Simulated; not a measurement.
# Phonon branches of Pt

Pt in the cubic space group Fm3̄m; a = 3.970 Å. Frequencies computed with PBE by linear response on a 4 × 4 × 4 mesh of wavevectors (a plane-wave cutoff of 420 eV and 24 × 24 × 24 k-points), at the computed lattice constants. The density of states beside it is slightly smoothed.

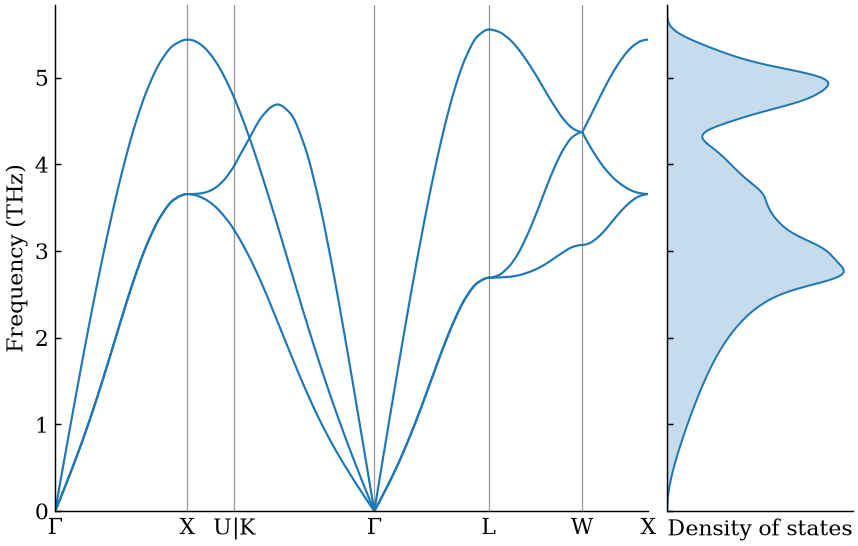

**What is the highest frequency on the path, in THz and in cm⁻¹?** 5.56 THz, which is 185 cm⁻¹.

**Which of the acoustic branches coincide along a line from Γ?** Along Γ–X, for example, the two lowest branches coincide: they are the transverse acoustic pair, which reaches 3.66 THz at X.

**How many atoms does the primitive cell hold, judging by the number of branches?** One: there are 3 branches, three for each atom.

**What do the slopes of the acoustic branches at Γ tell?** The slopes of the acoustic branches next to Γ give speeds of sound towards X of 1.5 km/s for the two transverse waves and 3.4 km/s for the longitudinal one.

Cost of the run (DFPT phonons, PBE, Pt, 1 atom, k-mesh 24×24×24, cutoff 420 eV, q-mesh 4×4×4): 6 min of wall time on 4 threads of Arm Neoverse V1, shared host.
